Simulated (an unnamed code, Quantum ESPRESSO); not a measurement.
# The work function of Na(110), 5 layers, one monolayer of Ga on hollow sites, level by level, part 5 of 7

Wanted: work functions and the surface dipole of Na(110), 5 layers, one monolayer of Ga on hollow sites at several levels, with their cost.

Quantum ESPRESSO 7.5; plane-wave DFT, PBE, GBRV ultrasoft pseudopotentials; geometry and cross-check by the unnamed code with PAW datasets.

So far. Step 10 (Self-consistent run: open boundaries by the effective …): The upper level is 3.860 eV against 3.859 eV from the periodic run.

## Step 11: Self-consistent run: vdW-DF-cx, GBRV ultrasoft

The geometry stays; functional or pseudopotentials change.

Level of this step: plane-wave DFT, vdW-DF-cx, GBRV ultrasoft pseudopotentials made under PBE (Quantum ESPRESSO 7.5). input_dft overrides the functional of the files.

The input, gbrv-vdw-df-cx.in:

```
&control
  prefix = 'gbrv-vdw-df-cx'
  outdir = './out'
  pseudo_dir = './pseudo'
  calculation = 'scf'
  tprnfor = .true.
/
&system
  ibrav = 0
  nat = 6
  ntyp = 2
  ecutwfc = 40
  ecutrho = 200
  input_dft = 'vdw-df-cx'
  occupations = 'smearing'
  smearing = 'mv'
  degauss = 0.02
  assume_isolated = 'esm'
  esm_bc = 'bc1'
/
&electrons
  conv_thr = 1e-07
  mixing_beta = 0.4
  electron_maxstep = 120
  mixing_mode = 'local-TF'
/
ATOMIC_SPECIES
  Na  22.9898  na_pbe_v1.5.uspp.F.UPF
  Ga  69.7230  ga_pbe_v1.4.uspp.F.UPF
CELL_PARAMETERS angstrom
  2.99106168440000 -2.11500000000000 0.00000000000000
  2.99106168440000 2.11500000000000 0.00000000000000
  0.00000000000000 0.00000000000000 30.96424673770000
ATOMIC_POSITIONS crystal
  Na  0.000000000000 0.000000000000 -0.230332585327
  Na  0.500000000000 0.500000000000 -0.133735315927
  Na  0.000000000000 0.000000000000 -0.037138046427
  Na  0.485208392528 0.485208392528 0.058476002636
  Na  -0.031943388311 -0.031943388311 0.155202664571
  Ga  0.409922980898 0.409922980898 0.230332585327
K_POINTS automatic
  8 8 1 0 0 0
```

On the command line:

```sh
$ OMP_NUM_THREADS=1 mpirun -n 4 pw.x -nk 4 -in gbrv-vdw-df-cx.in > gbrv-vdw-df-cx.out
```

What it wrote:

```text
[banner, memory and clock lines left out]
Program PWSCF v.7.5 starts
[citation notice left out]

[...]
Message from routine setup:
[...]
bravais-lattice index     =            0
     lattice parameter (alat)  =       6.9226  a.u.
     unit-cell volume          =    2643.7651 (a.u.)^3
     number of atoms/cell      =            6
     number of atomic types    =            2
     number of electrons       =        64.00
     number of Kohn-Sham states=           38
     kinetic-energy cutoff     =      40.0000  Ry
     charge density cutoff     =     200.0000  Ry
     scf convergence threshold =      1.0E-07
     mixing beta               =       0.4000
     number of iterations used =            8  local-TF  mixing
     Exchange-correlation= VDW-DF-CX
                           (   1   4  27   0   1   0   0)

     Effective Screening Medium Method
     Boundary Conditions: Vacuum-Slab-Vacuum
     total charge in unit cell        =   0.0000
     grid points for fit at edges     =        4

[...]
PseudoPot. # 1 for Na read from file:
     ./pseudo/na_pbe_v1.5.uspp.F.UPF
     Pseudo is Ultrasoft, Zval =  9.0
     Generated by new atomic code, or converted to UPF format
     Using radial grid of  819 points,  5 beta functions with:
                l(1) =   0
                l(2) =   0
                l(3) =   1
                l(4) =   1
                l(5) =   2
     Q(r) pseudized with  8 coefficients,  rinner =    1.250   1.250   1.250
                                                       1.250   1.250

     PseudoPot. # 2 for Ga read from file:
     ./pseudo/ga_pbe_v1.4.uspp.F.UPF
     Pseudo is Ultrasoft + core correction, Zval = 19.0
     Generated by new atomic code, or converted to UPF format
     Using radial grid of  871 points,  6 beta functions with:
                l(1) =   0
                l(2) =   0
                l(3) =   1
                l(4) =   1
                l(5) =   2
                l(6) =   2
     Q(r) pseudized with  8 coefficients,  rinner =    1.250   1.250   1.250
                                                       1.250   1.250

     atomic species   valence    mass     pseudopotential
     Na                9.00    22.98980     Na( 1.00)
     Ga               19.00    69.72300     Ga( 1.00)

      2 Sym. Ops. (no inversion) found

[...]
number of k points=    21  Marzari-Vanderbilt smearing, width (Ry)=  0.0200
[...]
Dense  grid:   126247 G-vectors     FFT dimensions: (  32,  32, 270)

     Smooth grid:    90165 G-vectors     FFT dimensions: (  27,  27, 240)

     Initial potential from superposition of free atoms

     starting charge      62.9685, renormalised to      64.0000

     negative rho (up, down):  1.971E-03 0.000E+00

     %%%%%%%%%%%%%%%%%%%%%%%%%%%%%%%%%%%%%%%%%%%%%%%%%%%%%%%%%%%%%%%%%%%%%%%%
     %                                                                      %
     % You are using vdW-DF, which was implemented by the Thonhauser group. %
     % possible and the two reviews that describe the various versions:     %
     %                                                                      %
     %                                                                      %
     % If you are calculating stress with vdW-DF, please also cite:         %
     %                                                                      %
     %                                                                      %
     %%%%%%%%%%%%%%%%%%%%%%%%%%%%%%%%%%%%%%%%%%%%%%%%%%%%%%%%%%%%%%%%%%%%%%%%

     %%%%%%%%%%%%%%%%%%%%%%%%%%%%%%%%%%%%%%%%%%%%%%%%%%%%%%%%%%%%%%%%%%%%%%%%
     %                                                                      %
     %  vdW-DF NEWS:                                                        %
     %                                                                      %
     %  * vdW-DF3 is now available. DOI: 10.1021/acs.jctc.0c00471           %
     %    use with input_dft = 'vdW-DF3-opt1' or 'vdW-DF3-opt2'             %
     %                                                                      %
     %  * Unscreened and range-separated hybrid vdW-DF-cx functionals       %
     %    DOI: 10.1063/1.4986522 and 10.1088/1361-648X/ac2ad2               %
     %    use with input_dft = 'vdW-DF-cx0'    and 'vdW-DF-ahcx'            %
     %  * Unscreened and range-separated hybrid vdW-DF2-b86r functionals    %
     %    DOI: 10.1063/1.4986522 and DOI: 10.1103/PhysRevX.12.041003        %
     %    use with input_dft = 'vdW-DF2-br0' and 'vdW-DF2-ahbr'             %
     %                                                                      %
     %%%%%%%%%%%%%%%%%%%%%%%%%%%%%%%%%%%%%%%%%%%%%%%%%%%%%%%%%%%%%%%%%%%%%%%%

     Starting wfcs are   37 randomized atomic wfcs +    1 random wfcs

     Self-consistent Calculation

     iteration #  1     ecut=    40.00 Ry     beta= 0.40
     Davidson diagonalization with overlap
     ethr =  1.00E-02,  avg # of iterations = 41.1

     negative rho (up, down):  1.465E+00 0.000E+00

     total energy              =    -432.31313166 Ry
     estimated scf accuracy    <    2527.42487694 Ry

     iteration #  2     ecut=    40.00 Ry     beta= 0.40
[...]
c_bands:  3 eigenvalues not converged
     c_bands:  5 eigenvalues not converged
     c_bands:  4 eigenvalues not converged
     c_bands:  1 eigenvalues not converged
[...]
negative rho (up, down):  7.596E-01 0.000E+00

[...]
total energy              =    -331.63241001 Ry
     estimated scf accuracy    <    7198.18672128 Ry

     iteration #  3     ecut=    40.00 Ry     beta= 0.40
[...]
c_bands:  2 eigenvalues not converged
     c_bands:  1 eigenvalues not converged
     c_bands:  1 eigenvalues not converged
     c_bands:  3 eigenvalues not converged
[...]
negative rho (up, down):  1.792E+00 0.000E+00

[...]
total energy              =    -809.68750202 Ry
     estimated scf accuracy    <     675.25661446 Ry

     iteration #  4     ecut=    40.00 Ry     beta= 0.40
[...]
c_bands:  1 eigenvalues not converged
[...]
negative rho (up, down):  1.209E+00 0.000E+00

[...]
total energy              =    -896.87778748 Ry
     estimated scf accuracy    <      47.57731449 Ry

     iteration #  5     ecut=    40.00 Ry     beta= 0.40
[...]
negative rho (up, down):  2.290E-01 0.000E+00

[...]
total energy              =    -890.59314158 Ry
     estimated scf accuracy    <      38.94643171 Ry

     iteration #  6     ecut=    40.00 Ry     beta= 0.40
[...]
negative rho (up, down):  4.609E-01 0.000E+00

[...]
total energy              =    -892.49144834 Ry
     estimated scf accuracy    <      35.14035132 Ry

[...]
iteration # 86     ecut=    40.00 Ry     beta= 0.40
[...]
c_bands:  2 eigenvalues not converged
     c_bands:  2 eigenvalues not converged
     c_bands:  2 eigenvalues not converged
[...]
negative rho (up, down):  2.006E-04 0.000E+00

[...]
total energy              =    -890.79912512 Ry
     estimated scf accuracy    <       0.00000228 Ry

     iteration # 87     ecut=    40.00 Ry     beta= 0.40
[...]
c_bands:  1 eigenvalues not converged
[...]
negative rho (up, down):  1.917E-04 0.000E+00

[...]
total energy              =    -890.79931539 Ry
     estimated scf accuracy    <       0.00001511 Ry

     iteration # 88     ecut=    40.00 Ry     beta= 0.40
[...]
negative rho (up, down):  1.457E-04 0.000E+00

[...]
total energy              =    -890.79932056 Ry
     estimated scf accuracy    <       0.00000597 Ry

     iteration # 89     ecut=    40.00 Ry     beta= 0.40
[...]
negative rho (up, down):  1.183E-04 0.000E+00

[...]
End of self-consistent calculation

          k = 0.0000 0.0000 0.0000 ( 11199 PWs)   bands (ev):

   -97.9469 -97.9217 -97.8963 -56.7071 -56.4871 -56.4868 -56.4391 -56.1526
   -28.6238 -28.5978 -28.5966 -28.3986 -28.3949 -28.3871 -28.3862 -28.3810
   -28.3800 -28.3458 -28.3383 -28.3322 -28.0657 -28.0596 -28.0443 -18.3964
   -18.3806 -18.3590 -18.3502 -18.3291 -10.1140  -6.5290  -6.1101  -5.4429
    -4.6443  -3.7314  -2.8658  -1.6683  -1.0102  -0.2085

          k = 0.0765 0.1083 0.0000 ( 11228 PWs)   bands (ev):

   -97.9469 -97.9218 -97.8964 -56.7070 -56.4870 -56.4867 -56.4390 -56.1525
   -28.6234 -28.6007 -28.5973 -28.3979 -28.3947 -28.3891 -28.3884 -28.3826
   -28.3816 -28.3456 -28.3402 -28.3338 -28.0653 -28.0615 -28.0462 -18.3945
   -18.3817 -18.3559 -18.3514 -18.3289  -9.9526  -6.3270  -5.9103  -5.2470
    -4.4534  -3.5456  -2.6847  -1.4787  -0.8321  -0.2400

[...]
the Fermi energy is    -3.4309 ev

!    total energy              =    -890.79930255 Ry
     estimated scf accuracy    <       0.00000006 Ry
     smearing contrib. (-TS)   =       0.00024511 Ry
     internal energy E=F+TS    =    -890.79954766 Ry

     The total energy is F=E-TS. E is the sum of the following terms:
     one-electron contribution =   11907.19339371 Ry
     hartree contribution      =   -5963.57149755 Ry
     xc contribution           =    -118.43990253 Ry
     ewald contribution        =   -6715.98154130 Ry

     convergence has been achieved in  89 iterations

     negative rho (up, down):  1.183E-04 0.000E+00

     Forces acting on atoms (cartesian axes, Ry/au):

     atom    1 type  1   force =     0.00001194    0.00000000   -0.00034747
     atom    2 type  1   force =     0.00004845    0.00000000    0.00017810
     atom    3 type  1   force =    -0.00001448   -0.00000000   -0.00057471
     atom    4 type  1   force =     0.00003925   -0.00000000    0.00038559
     atom    5 type  1   force =     0.00011368    0.00000000    0.00139163
     atom    6 type  2   force =    -0.00019884   -0.00000000    0.00026201

     Total force =     0.001641     Total SCF correction =     0.000808
     SCF correction compared to forces is large: reduce conv_thr to get better values

[...]
```

Numbers from this step:

```
free energy                                                    : -12119.9419 eV
Fermi energy                                                   : -3.431 eV
vacuum line at the lower end of the cell, over the Fermi level : 2.897 eV
vacuum line at the upper end of the cell, over the Fermi level : 3.964 eV
```

The potential energy, planar mean oscillates, so the rows of the table below give means over windows of 2.98 Å about each position, cut where the curve ends. Its maxima inside the range that stand out by 2 % of the span (Å: eV): -7.1: 23.4, -5.6: 1.74, -4.1: 23.5, -2.6: 1.78, -1.1: 23.6, 0.3: 1.72, 1.8: 23.5, 3.3: 1.74, 4.8: 23.8. Its minima: -7.9: 0.0684, -6.3: 0.512, -4.9: 0.377, -3.3: 0.485, -1.9: 0.469, -0.3: 0.458, 1.0: 0.422, 2.6: 0.454, 4.0: 0.534, 7.1: -7.11.

Electrostatic potential energy of an electron; zero at the Fermi level. The potential energy, planar mean by z; means over each step:

```
 z (Å)  potential energy, planar mean (eV)
-13.99                                2.90
-11.01                                2.84
 -8.03                                7.26
 -5.05                                7.11
 -2.07                                7.15
  0.91                                7.12
  3.89                                7.24
  6.87                               -1.68
  9.85                                3.76
 12.83                                3.96
```

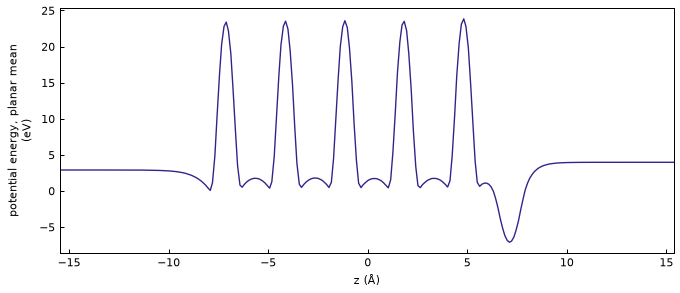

Potential energy, planar mean against z.

The upper face goes from 3.860 eV (PBE, GBRV) to 3.964 eV, a change of +0.104 eV.

(Continued in part 6 of 7.)

[Logs are printed without paths, hosts, clocks, repeated set-up lines and the standing remarks that a program may print on its own settings, such as how far it seeks lower states.]

[Hosts, paths, dates, database ids (printed as entryN), source tags and the programs' standing remarks are cut or masked in the printed files.]

[Maps of the electrostatic potential energy from the unnamed code leave out the sawtooth potential of an applied field or a dipole correction, so their vacuum need not be flat; planar profiles and work functions include it.]
